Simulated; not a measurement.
# ε₂ of HfO₂ by PBE, r²SCAN and LDA

HfO₂ in the monoclinic space group P2₁/c; a = 5.118 Å, b = 5.186 Å, c = 5.284 Å and β = 99.4°. The same cell was run with PBE, r²SCAN and LDA on 4 × 4 × 4 k-points, from independent transitions between the bands. The plot shows ε₂ for a field along y.

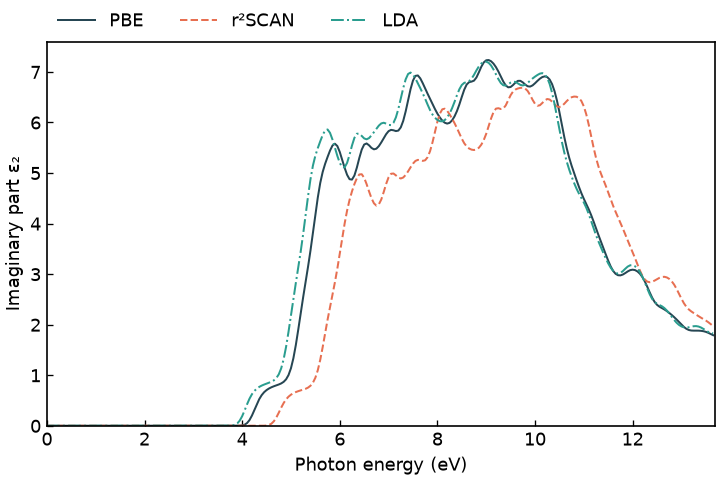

| functional | smallest vertical gap (eV) | ε∞, field along y | one peak of ε₂ (eV) |
| --- | --- | --- | --- |
| PBE | 4.25 | 5.16 | 9.0 |
| r²SCAN | 4.75 | 4.70 | 9.7 |
| LDA | 4.06 | 5.35 | 9.0 |

r²SCAN opens the widest vertical gap, 4.75 eV, 0.69 eV more than LDA, and has the lowest ε∞. Moved up by 0.70 eV, the curve of LDA stays within 12 % of the tallest peak from that of r²SCAN. Small bumps can be left over from the k-mesh. The attraction between electron and hole is left out; it would move strength to lower energies. Local fields are left out. All of these functionals as a rule give too small a gap. Spin–orbit coupling, sizeable for Hf, isn't included.

Unless a measurement is named, the values are calculated.

Wall times of the underlying runs (SCF and optical response, HfO2, 12 atoms, k-mesh 5×5×5, dense mesh 4×4×4), all on 4 threads of Arm Neoverse V2, shared host:

| level | cutoff | wall time |
| --- | --- | --- |
| PBE | 420 eV | 2.2 min |
| LDA | 420 eV | 2.3 min |
| r2SCAN | 500 eV | 4 min |
